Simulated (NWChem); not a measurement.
# CS (carbon monosulfide): TDA-PBE/def2-TZVP

Wanted: the vertical excitations of CS (carbon monosulfide). 

The calculation is run with NWChem 7.3.0.

2 further runs of the same task are left out: 2 set aside as unsound or not needed.

### 1 The structure to begin with

CS: 2 atoms, total charge 0, spin state singlet. As SMILES, `[C-]#[S+]`. The bond length is the measured one.

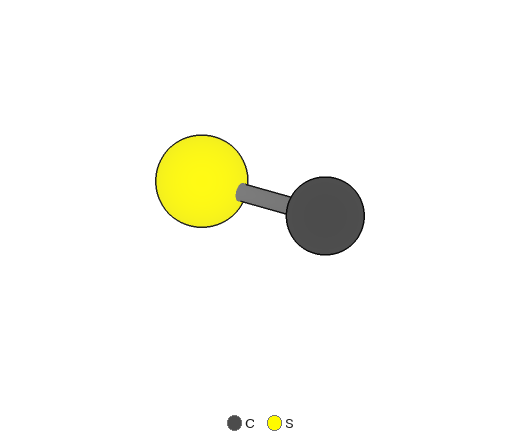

The structure, seen from a chosen angle (carbon dark grey, sulfur yellow).

### 2 The vertical excitations at TDA-PBE/def2-TZVP

Contents of a.nw:

```
START a
memory 2200 mb

GEOMETRY units angstroms noautosym nocenter noautoz
  C      0.000000     0.000000     0.000000
  S      0.000000     0.000000     1.534941
END

BASIS spherical bse
  * library def2-TZVP
END

DFT
  xc xpbe96 cpbe96
  grid xfine
  convergence energy 1e-08
  iterations 100
  mulliken
  noprint "final vectors analysis"
END

TDDFT
  cis
  nroots 4
  notriplet
END

TASK tddft
```

Run with:

```bash
nwchem a.nw > a.out
```

**Question.** What will come out? Wanted: ground-state or mean-field energy; dipole moment; lowest singlet excitation energy.

Answer, from the run:

At TDA-PBE/def2-TZVP:

```
                                               quantity          value
                      ground-state or mean-field energy  -436.02086 Eh
dipole moment (of the density that the program reports)         1.97 D
                       lowest singlet excitation energy        4.86 eV
```

What this shows: The brightest of the 4 transitions from the ground state lies at 4.86 eV (255 nm, f = 0.021, degenerate roots summed). The measured dipole moment is 1.98 D (NIST CCCBDB); the computed value is within 0.01 D.

**Sources of the measured values.**

NIST CCCBDB quotes, for the gas: dipole moment 1.98 D.

Run time: the NWChem run behind this (2 atoms in its input) needed 30 s of wall time on one thread of Intel Xeon Platinum 8488C (Sapphire Rapids). The host was shared, so the time is rough.
